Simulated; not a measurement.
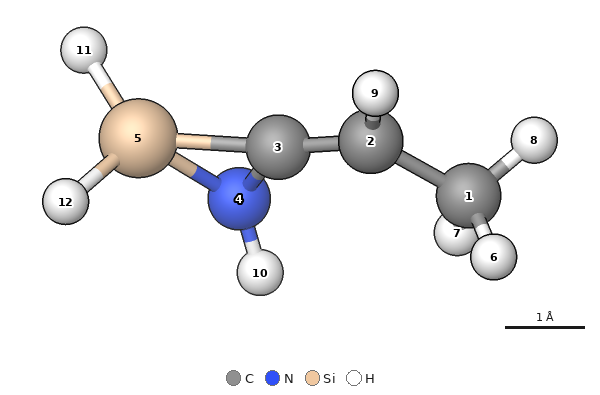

The starting structure (ball-and-stick view, seen at a tilt; atoms are numbered from 1 in the order of the input). Bond lengths as drawn: C–C 1.33 to 1.49 Å, C–H 1.08 to 1.10 Å, C–N 1.42 Å, C–Si 1.80 Å, H–N 1.01 Å, H–Si 1.48 Å and N–Si 1.73 Å.

**Molecular dynamics of C₃H₇NSi (part 1 of 2)**

The run: molecular dynamics of C₃H₇NSi, SMILES CC=C1N[SiH2]1. Method and program: RKS revPBE/6-31G*.

The geometry comes from this level: PBE0-D4/def2-TZVP. Figures and captions count atoms from 1; the log counts them from 0 in places.

Output
```
Functional definition: revPBE
  name "revPBE"
  cite "Zhang & Yang, Phys. Rev. Lett. 80, 890 (1998) doi:10.1103/PhysRevLett.80.890"
  cite "Perdew, Burke & Ernzerhof, Phys. Rev. Lett. 77, 3865 (1996) doi:10.1103/PhysRevLett.77.3865"
  parameter kappa = 1.245
  parameter beta = 0.06672455060314922
  exchange = pbe_x(kappa = kappa, mu = beta*pi^2/3)
  correlation = pbe_c(beta = beta)
1187 factors; their error is unknown
mean field evaluation 1: about -12575.8231 eV, gradient 6.9e1 eV
mean field evaluation 2: about -12510.9451 eV, gradient 1.6e2 eV
mean field evaluation 4: about -12587.0888 eV, gradient 1.3e1 eV
mean field evaluation 8: about -12587.4995 eV, gradient 2.4e-1 eV
mean field evaluation 16: about -12587.3987 eV, gradient 5.0e-4 eV
mean field -12587.39865259 eV, -462.5783684374 hartree, gradient 1.5e-5 eV, S^2 0.000000; 0 other end points of the search recorded, 0 dependent functions left out
the calculation of the forces begins
reference -12587.39869372 eV, -462.5783699488 hartree; 23, 23 occupied and 70, 70 virtual orbitals, 1187 factors
md step     0: t =     0.00 fs  T =   700.0 K  F+E_penalty+E_count = -12587.39865259 eV  E_kin = 0.904820 eV  conserved = -12586.49383260 eV  (30 SCF iters)
these checks for a lower state are left out or cut short: starts, cluster_reference, orbital_swaps, neighbouring_geometries, increment
1187 factors; their error is unknown
mean field -12587.28849911 eV, -462.5743203719 hartree, gradient 1.6e-5 eV, S^2 0.000000; 0 other end points of the search recorded, 0 dependent functions left out
the calculation of the forces begins
reference -12587.28854041 eV, -462.5743218893 hartree; 23, 23 occupied and 70, 70 virtual orbitals, 1187 factors
md step     1: t =     1.00 fs  T =   619.9 K  F+E_penalty+E_count = -12587.28849911 eV  E_kin = 0.801293 eV  conserved = -12586.48720653 eV  (32 SCF iters)
[... from here on the SCF iterations and repeated set-up lines of each step are left out, up to the last step ...]
md step     2: t =     2.00 fs  T =   501.3 K  F+E_penalty+E_count = -12587.12698075 eV  E_kin = 0.647971 eV  conserved = -12586.47900944 eV  (32 SCF iters)
md step     3: t =     3.00 fs  T =   427.5 K  F+E_penalty+E_count = -12587.03216159 eV  E_kin = 0.552606 eV  conserved = -12586.47955588 eV  (32 SCF iters)
md step     4: t =     4.00 fs  T =   401.5 K  F+E_penalty+E_count = -12587.00304044 eV  E_kin = 0.519040 eV  conserved = -12586.48400051 eV  (32 SCF iters)
md step     5: t =     5.00 fs  T =   379.2 K  F+E_penalty+E_count = -12586.97562866 eV  E_kin = 0.490132 eV  conserved = -12586.48549647 eV  (33 SCF iters)
md step     6: t =     6.00 fs  T =   338.7 K  F+E_penalty+E_count = -12586.92218748 eV  E_kin = 0.437773 eV  conserved = -12586.48441436 eV  (32 SCF iters)
md step     7: t =     7.00 fs  T =   290.9 K  F+E_penalty+E_count = -12586.85785566 eV  E_kin = 0.376039 eV  conserved = -12586.48181675 eV  (33 SCF iters)
md step     8: t =     8.00 fs  T =   266.3 K  F+E_penalty+E_count = -12586.82343326 eV  E_kin = 0.344248 eV  conserved = -12586.47918529 eV  (33 SCF iters)
md step     9: t =     9.00 fs  T =   291.2 K  F+E_penalty+E_count = -12586.85666663 eV  E_kin = 0.376455 eV  conserved = -12586.48021158 eV  (33 SCF iters)
md step    10: t =    10.00 fs  T =   353.1 K  F+E_penalty+E_count = -12586.94115147 eV  E_kin = 0.456375 eV  conserved = -12586.48477640 eV  (33 SCF iters)
md step    11: t =    11.00 fs  T =   403.9 K  F+E_penalty+E_count = -12587.01003178 eV  E_kin = 0.522140 eV  conserved = -12586.48789205 eV  (32 SCF iters)
md step    12: t =    12.00 fs  T =   414.4 K  F+E_penalty+E_count = -12587.02074278 eV  E_kin = 0.535679 eV  conserved = -12586.48506331 eV  (32 SCF iters)
md step    13: t =    13.00 fs  T =   414.2 K  F+E_penalty+E_count = -12587.01600098 eV  E_kin = 0.535418 eV  conserved = -12586.48058326 eV  (32 SCF iters)
md step    14: t =    14.00 fs  T =   443.4 K  F+E_penalty+E_count = -12587.05655178 eV  E_kin = 0.573144 eV  conserved = -12586.48340764 eV  (33 SCF iters)
md step    15: t =    15.00 fs  T =   478.0 K  F+E_penalty+E_count = -12587.10597376 eV  E_kin = 0.617893 eV  conserved = -12586.48808040 eV  (33 SCF iters)
md step    16: t =    16.00 fs  T =   470.8 K  F+E_penalty+E_count = -12587.09642817 eV  E_kin = 0.608557 eV  conserved = -12586.48787098 eV  (33 SCF iters)
md step    17: t =    17.00 fs  T =   418.9 K  F+E_penalty+E_count = -12587.02596488 eV  E_kin = 0.541529 eV  conserved = -12586.48443600 eV  (33 SCF iters)
md step    18: t =    18.00 fs  T =   359.7 K  F+E_penalty+E_count = -12586.94549623 eV  E_kin = 0.464993 eV  conserved = -12586.48050282 eV  (53 SCF iters)
md step    19: t =    19.00 fs  T =   337.1 K  F+E_penalty+E_count = -12586.91481109 eV  E_kin = 0.435782 eV  conserved = -12586.47902937 eV  (33 SCF iters)
md step    20: t =    20.00 fs  T =   364.1 K  F+E_penalty+E_count = -12586.95338496 eV  E_kin = 0.470583 eV  conserved = -12586.48280161 eV  (33 SCF iters)
md step    21: t =    21.00 fs  T =   397.5 K  F+E_penalty+E_count = -12587.00287755 eV  E_kin = 0.513784 eV  conserved = -12586.48909377 eV  (33 SCF iters)
md step    22: t =    22.00 fs  T =   371.9 K  F+E_penalty+E_count = -12586.97105649 eV  E_kin = 0.480693 eV  conserved = -12586.49036300 eV  (33 SCF iters)
md step    23: t =    23.00 fs  T =   278.6 K  F+E_penalty+E_count = -12586.84322543 eV  E_kin = 0.360153 eV  conserved = -12586.48307255 eV  (33 SCF iters)
md step    24: t =    24.00 fs  T =   193.2 K  F+E_penalty+E_count = -12586.72602553 eV  E_kin = 0.249766 eV  conserved = -12586.47625917 eV  (33 SCF iters)
md step    25: t =    25.00 fs  T =   184.5 K  F+E_penalty+E_count = -12586.71724266 eV  E_kin = 0.238548 eV  conserved = -12586.47869469 eV  (33 SCF iters)
md step    26: t =    26.00 fs  T =   234.3 K  F+E_penalty+E_count = -12586.78654439 eV  E_kin = 0.302855 eV  conserved = -12586.48368910 eV  (33 SCF iters)
md step    27: t =    27.00 fs  T =   287.1 K  F+E_penalty+E_count = -12586.85667677 eV  E_kin = 0.371082 eV  conserved = -12586.48559441 eV  (33 SCF iters)
md step    28: t =    28.00 fs  T =   315.9 K  F+E_penalty+E_count = -12586.89283337 eV  E_kin = 0.408341 eV  conserved = -12586.48449253 eV  (33 SCF iters)
md step    29: t =    29.00 fs  T =   332.5 K  F+E_penalty+E_count = -12586.91121405 eV  E_kin = 0.429813 eV  conserved = -12586.48140140 eV  (33 SCF iters)
these checks for a lower state are left out or cut short: starts, cluster_reference, orbital_swaps, neighbouring_geometries, increment
1187 factors; their error is unknown
mean field evaluation 256: about -12586.9569 eV, gradient 4.0e-3 eV
mean field -12586.95685381 eV, -462.5621326317 hartree, gradient 2.2e-5 eV, S^2 0.000000; 0 other end points of the search recorded, 0 dependent functions left out
the calculation of the forces begins
reference -12586.95689551 eV, -462.5621341642 hartree; 23, 23 occupied and 70, 70 virtual orbitals, 1187 factors
1187 factors; their error is unknown
mean field -12586.95685381 eV, -462.5621326317 hartree, gradient 2.2e-5 eV, S^2 0.000000; 1 other end points of the search recorded, 0 dependent functions left out
the calculation of the forces begins
reference -12586.95689551 eV, -462.5621341642 hartree; 23, 23 occupied and 70, 70 virtual orbitals, 1187 factors
md step    30: t =    30.00 fs  T =   368.5 K  F+E_penalty+E_count = -12586.95685381 eV  E_kin = 0.476274 eV  conserved = -12586.48057994 eV  (51 SCF iters)
```

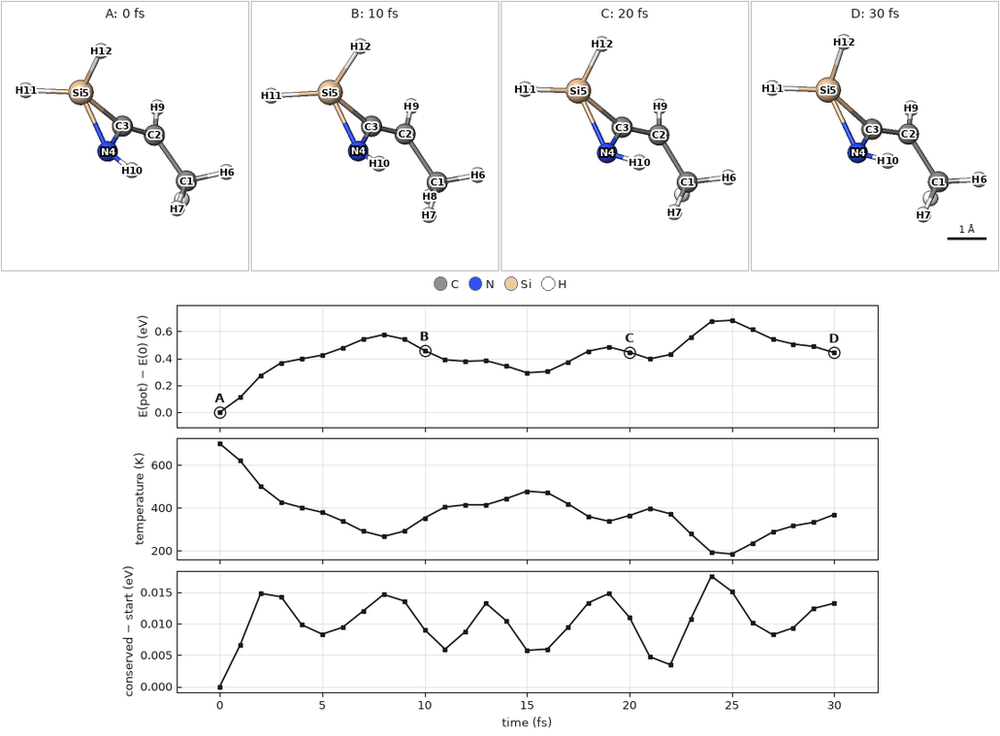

Frames of the molecular dynamics (ball-and-stick, seen at a tilt) above the curves, on which the letters mark them. The trajectory kept here has 31 frames over 30 fs. The temperature starts at 700 K, ranges from 185 to 700 K and averages 337 K over the second half. The potential energy ends 0.442 eV above its first value. The conserved quantity stays within 0.018 eV. After an unweighted best fit of the last frame on the first, the root-mean-square displacement is 0.20 Å.

```
Total energy: -12586.95689551 eV, -462.5621341642 hartree
Atom 0 at    -1.509504     0.779136     1.279698 Å, force    -1.160529     0.153461    -2.829658 eV/Å
Atom 1 at    -0.254201    -0.069147     1.060095 Å, force    -1.159727     0.401574    -1.956163 eV/Å
Atom 2 at     0.273049    -0.405797    -0.162132 Å, force     0.945685    -0.007026     0.032784 eV/Å
Atom 3 at     0.271505     0.106113    -1.537339 Å, force     0.505930    -1.449623     1.109207 eV/Å
Atom 4 at     1.675413    -1.082712    -1.256759 Å, force    -1.125320     0.656144     0.440884 eV/Å
Atom 5 at    -1.341422     1.749185     1.770318 Å, force    -0.015734    -0.030309     0.372863 eV/Å
Atom 6 at    -1.986935     1.037982     0.228021 Å, force     0.906478    -0.195496     1.566681 eV/Å
Atom 7 at    -2.357404     0.204802     1.745628 Å, force     0.763116     0.297279     0.277218 eV/Å
Atom 8 at     0.005862    -0.606583     1.927159 Å, force     0.859760    -1.073899     1.107127 eV/Å
Atom 9 at     0.353645     1.111604    -1.574066 Å, force     0.032578     0.845055    -0.302175 eV/Å
Atom 10 at     1.750871    -2.253014    -2.183889 Å, force    -0.471187    -0.089690     0.012673 eV/Å
Atom 11 at     3.121046    -0.750548    -1.043070 Å, force    -0.081049     0.492531     0.168559 eV/Å
Dipole moment:     0.180447     0.156918     0.046361 e Å
```

Trajectory as extended XYZ (Å, eV, eV/Å), 31 frames, from step=0 to step=30
```
12
Properties=species:S:1:pos:R:3:forces:R:3 step=0 time_fs=0.0 energy=-12587.39865 temperature=700.0
C    -1.4149    0.8029    1.1521   -0.0730   0.0586   0.0380
C    -0.2997   -0.1811    1.0170   -0.2519   0.0118   0.7170
C     0.3454   -0.4301   -0.1150    0.2025  -0.1609  -0.2150
N     0.2741    0.0473   -1.4463   -0.6267   0.0938  -0.5277
Si    1.6221   -1.0134   -1.2421    0.8145  -0.6003  -0.1257
H    -1.1334    1.6506    1.7865    0.0682   0.3445   0.2502
H    -1.7189    1.1988    0.1808   -0.1414   0.1625  -0.3331
H    -2.2949    0.3432    1.6125   -0.3557  -0.1441   0.1796
H     0.0023   -0.7341    1.9001    0.0848  -0.1929   0.3583
H     0.1122    1.0147   -1.6835   -0.0670   0.5881  -0.1656
H     1.5882   -2.2876   -1.9924    0.0248  -0.2666  -0.1939
H     2.9948   -0.4664   -1.1358    0.3212   0.1054   0.0180
12
Properties=species:S:1:pos:R:3:forces:R:3 step=1 time_fs=1.0 energy=-12587.28850 temperature=619.9
C    -1.4208    0.8043    1.1534    0.6077  -0.2586   1.0665
C    -0.2931   -0.1775    1.0123   -0.0953  -0.3028   1.3380
C     0.3488   -0.4315   -0.1252   -0.1516  -0.0895   0.6586
N     0.2768    0.0452   -1.4387   -0.6022  -0.0922  -1.0561
Si    1.6193   -1.0146   -1.2422    0.7917  -0.3814   0.0548
H    -1.1337    1.6612    1.7859   -0.0652   0.1043   0.1805
H    -1.7514    1.1885    0.2254   -0.3557   0.6233  -1.5739
H    -2.2914    0.3280    1.5974   -0.4786  -0.2197   0.4777
H     0.0182   -0.7274    1.9310   -0.1650   0.2409  -0.5067
H     0.1481    0.9984   -1.7139   -0.2143   1.0050  -0.1348
H     1.5834   -2.2405   -2.0077    0.0393  -0.8576  -0.5165
H     2.9662   -0.4679   -1.0891    0.6893   0.2284   0.0118
12
Properties=species:S:1:pos:R:3:forces:R:3 step=2 time_fs=2.0 energy=-12587.12698 temperature=501.3
C    -1.4261    0.8055    1.1556    0.9994  -0.4332   1.6829
C    -0.2866   -0.1742    1.0085   -0.0143  -0.4535   1.6884
C     0.3522   -0.4330   -0.1348   -0.5057  -0.0207   1.5425
N     0.2791    0.0430   -1.4319   -0.6600   0.2493  -1.7329
Si    1.6168   -1.0160   -1.2423    0.8882  -0.2387   0.1848
H    -1.1346    1.6729    1.7870   -0.2008  -0.1519   0.0859
H    -1.7874    1.1841    0.2548   -0.4553   0.8707  -2.2559
H    -2.2926    0.3106    1.5869   -0.4268  -0.2030   0.6629
H     0.0324   -0.7185    1.9572   -0.3347   0.4992  -1.1154
H     0.1820    0.9918   -1.7457   -0.2747   0.8930   0.0365
H     1.5790   -2.2015   -2.0280    0.0608  -1.3061  -0.7847
H     2.9442   -0.4672   -1.0423    0.9239   0.2950   0.0052
12
Properties=species:S:1:pos:R:3:forces:R:3 step=3 time_fs=3.0 energy=-12587.03216 temperature=427.5
C    -1.4307    0.8064    1.1591    0.8386  -0.3503   1.4169
C    -0.2801   -0.1712    1.0062   -0.0323  -0.4275   1.7384
C     0.3551   -0.4344   -0.1433   -0.8288   0.0437   2.3472
N     0.2809    0.0410   -1.4262   -0.7358   0.9598  -2.5106
Si    1.6146   -1.0175   -1.2424    1.1356  -0.2785   0.1802
H    -1.1374    1.6830    1.7889   -0.3061  -0.3501   0.0112
H    -1.8276    1.1881    0.2627   -0.2157   0.7102  -1.9389
H    -2.2978    0.2913    1.5827   -0.2060  -0.0775   0.7080
H     0.0435   -0.7047    1.9726   -0.4024   0.5636  -1.3958
H     0.2132    0.9936   -1.7770   -0.3023   0.3865   0.3495
H     1.5753   -2.1750   -2.0557    0.0944  -1.4560  -0.8791
H     2.9311   -0.4636   -0.9955    0.9607   0.2760  -0.0270
12
Properties=species:S:1:pos:R:3:forces:R:3 step=4 time_fs=4.0 energy=-12587.00304 temperature=401.5
C    -1.4346    0.8069    1.1638    0.2396  -0.1376   0.5345
C    -0.2736   -0.1686    1.0052   -0.1581  -0.2384   1.5128
C     0.3574   -0.4358   -0.1498   -1.0907   0.1069   2.9724
N     0.2822    0.0397   -1.4222   -0.7663   1.6619  -3.2135
Si    1.6128   -1.0190   -1.2423    1.4977  -0.5230   0.0048
H    -1.1432    1.6899    1.7909   -0.3620  -0.4482  -0.0193
H    -1.8700    1.1989    0.2520    0.3024   0.2639  -0.9430
H    -2.3050    0.2712    1.5853    0.1051   0.1242   0.6344
H     0.0507   -0.6856    1.9747   -0.3661   0.4499  -1.3388
H     0.2416    0.9992   -1.8051   -0.3431  -0.1689   0.6925
H     1.5724   -2.1625   -2.0919    0.1400  -1.2613  -0.7338
H     2.9271   -0.4574   -0.9489    0.8015   0.1705  -0.1030
12
Properties=species:S:1:pos:R:3:forces:R:3 step=5 time_fs=5.0 energy=-12586.97563 temperature=379.2
C    -1.4383    0.8074    1.1688   -0.4340  -0.0120  -0.3896
C    -0.2672   -0.1661    1.0055   -0.4038   0.1082   1.0234
C     0.3588   -0.4372   -0.1539   -1.2658   0.1734   3.3259
N     0.2830    0.0395   -1.4205   -0.7315   2.0681  -3.6586
Si    1.6116   -1.0208   -1.2423    1.8854  -0.8809  -0.2897
H    -1.1524    1.6924    1.7928   -0.3623  -0.4341   0.0016
H    -1.9094    1.2122    0.2323    0.8337  -0.2009   0.0969
H    -2.3111    0.2524    1.5939    0.4018   0.3378   0.4937
H     0.0544   -0.6621    1.9640   -0.2238   0.1712  -0.9366
H     0.2667    1.0032   -1.8265   -0.4017  -0.5144   0.9445
H     1.5708   -2.1620   -2.1351    0.1904  -0.8240  -0.3895
H     2.9308   -0.4496   -0.9033    0.5117   0.0075  -0.2220
12
Properties=species:S:1:pos:R:3:forces:R:3 step=6 time_fs=6.0 energy=-12586.92219 temperature=338.7
C    -1.4423    0.8078    1.1736   -0.9193  -0.0495  -1.0586
C    -0.2612   -0.1636    1.0065   -0.7719   0.5954   0.3001
C     0.3592   -0.4384   -0.1554   -1.3355   0.2439   3.3467
N     0.2833    0.0408   -1.4213   -0.6420   2.0599  -3.7398
Si    1.6109   -1.0228   -1.2424    2.1997  -1.2144  -0.5998
H    -1.1651    1.6908    1.7946   -0.3108  -0.3193   0.0691
H    -1.9409    1.2236    0.2135    1.2018  -0.5362   0.8390
H    -2.3135    0.2367    1.6073    0.6017   0.5007   0.3389
H     0.0560   -0.6370    1.9443    0.0186  -0.2477  -0.2090
H     0.2879    1.0022   -1.8388   -0.4595  -0.5477   1.0379
H     1.5711   -2.1694   -2.1821    0.2357  -0.3132   0.0414
H     2.9394   -0.4417   -0.8599    0.1813  -0.1717  -0.3659
12
Properties=species:S:1:pos:R:3:forces:R:3 step=7 time_fs=7.0 energy=-12586.85786 temperature=290.9
C    -1.4471    0.8082    1.1775   -1.1243  -0.1978  -1.4349
C    -0.2557   -0.1606    1.0079   -1.2163   1.1396  -0.4914
C     0.3585   -0.4394   -0.1542   -1.2901   0.3125   3.0204
N     0.2831    0.0434   -1.4246   -0.5210   1.6228  -3.4374
Si    1.6110   -1.0253   -1.2427    2.3713  -1.4242  -0.8389
H    -1.1807    1.6861    1.7971   -0.2188  -0.1389   0.1649
H    -1.9608    1.2298    0.2027    1.3685  -0.7189   1.2300
H    -2.3100    0.2259    1.6239    0.6624   0.5709   0.2083
H     0.0577   -0.6143    1.9226    0.3102  -0.7183   0.6847
H     0.3047    0.9960   -1.8413   -0.4947  -0.2534   0.9532
H     1.5736   -2.1799   -2.2286    0.2687   0.1382   0.4514
H     2.9498   -0.4354   -0.8199   -0.1160  -0.3325  -0.5102
12
Properties=species:S:1:pos:R:3:forces:R:3 step=8 time_fs=8.0 energy=-12586.82343 temperature=266.3
C    -1.4528    0.8085    1.1803   -1.0331  -0.3691  -1.5299
C    -0.2513   -0.1567    1.0088   -1.6073   1.5513  -0.9580
C     0.3567   -0.4401   -0.1505   -1.1309   0.3661   2.3829
N     0.2826    0.0472   -1.4303   -0.3949   0.8222  -2.8167
Si    1.6120   -1.0283   -1.2433    2.3747  -1.4759  -0.9693
H    -1.1985    1.6801    1.8012   -0.1054   0.0508   0.2549
H    -1.9677    1.2292    0.2038    1.3438  -0.7615   1.2972
H    -2.3003    0.2205    1.6425    0.5751   0.5306   0.1235
H     0.0624   -0.5985    1.9075    0.5201  -1.0490   1.3553
H     0.3168    0.9873   -1.8346   -0.4909   0.3205   0.7160
H     1.5787   -2.1889   -2.2708    0.2870   0.4686   0.7780
H     2.9590   -0.4323   -0.7848   -0.3381  -0.4547  -0.6339
12
Properties=species:S:1:pos:R:3:forces:R:3 step=9 time_fs=9.0 energy=-12586.85667 temperature=291.2
C    -1.4593    0.8085    1.1819   -0.6414  -0.5031  -1.3027
C    -0.2481   -0.1515    1.0089   -1.7895   1.6315  -0.6922
C     0.3541   -0.4406   -0.1450   -0.8736   0.3898   1.5171
N     0.2818    0.0516   -1.4380   -0.2835  -0.1334  -2.0388
Si    1.6137   -1.0317   -1.2442    2.2211  -1.3820  -0.9926
H    -1.2172    1.6745    1.8077    0.0074   0.1865   0.2961
H    -1.9617    1.2212    0.2172    1.1267  -0.6632   1.0364
H    -2.2850    0.2202    1.6623    0.3564   0.3844   0.0920
H     0.0721   -0.5927    1.9053    0.5006  -1.0441   1.3870
H     0.3242    0.9818   -1.8210   -0.4457   0.9960   0.4213
H     1.5866   -2.1936   -2.3056    0.2911   0.6684   1.0002
H     2.9650   -0.4336   -0.7558   -0.4696  -0.5309  -0.7239
12
Properties=species:S:1:pos:R:3:forces:R:3 step=10 time_fs=10.0 energy=-12586.94115 temperature=353.1
C    -1.4663    0.8080    1.1824    0.0403  -0.6041  -0.6631
C    -0.2464   -0.1451    1.0085   -1.7294   1.3716   0.2714
C     0.3508   -0.4408   -0.1382   -0.5524   0.3743   0.5419
N     0.2808    0.0558   -1.4471   -0.1890  -0.8560  -1.3319
Si    1.6163   -1.0357   -1.2454    1.9432  -1.1750  -0.9273
H    -1.2359    1.6708    1.8171    0.1014   0.2262   0.2553
H    -1.9449    1.2069    0.2405    0.6997  -0.4048   0.4015
H    -2.2663    0.2236    1.6830    0.0500   0.1622   0.1038
H     0.0866   -0.5969    1.9164    0.2397  -0.7042   0.7768
H     0.3273    0.9857   -1.8035   -0.3776   1.4214   0.2276
H     1.5972   -2.1918   -2.3308    0.2829   0.7486   1.1167
H     2.9665   -0.4399   -0.7337   -0.5087  -0.5603  -0.7726
```

The run behind this (12 atoms in its input) took 27 s of wall time on 4 threads of Arm Neoverse V2. Launch command: `dft run in.yaml --threads 4 --pin off --events-out ev --progress --plain --max-ram 10444MiB`. The host was shared with other jobs. The program was a development build.
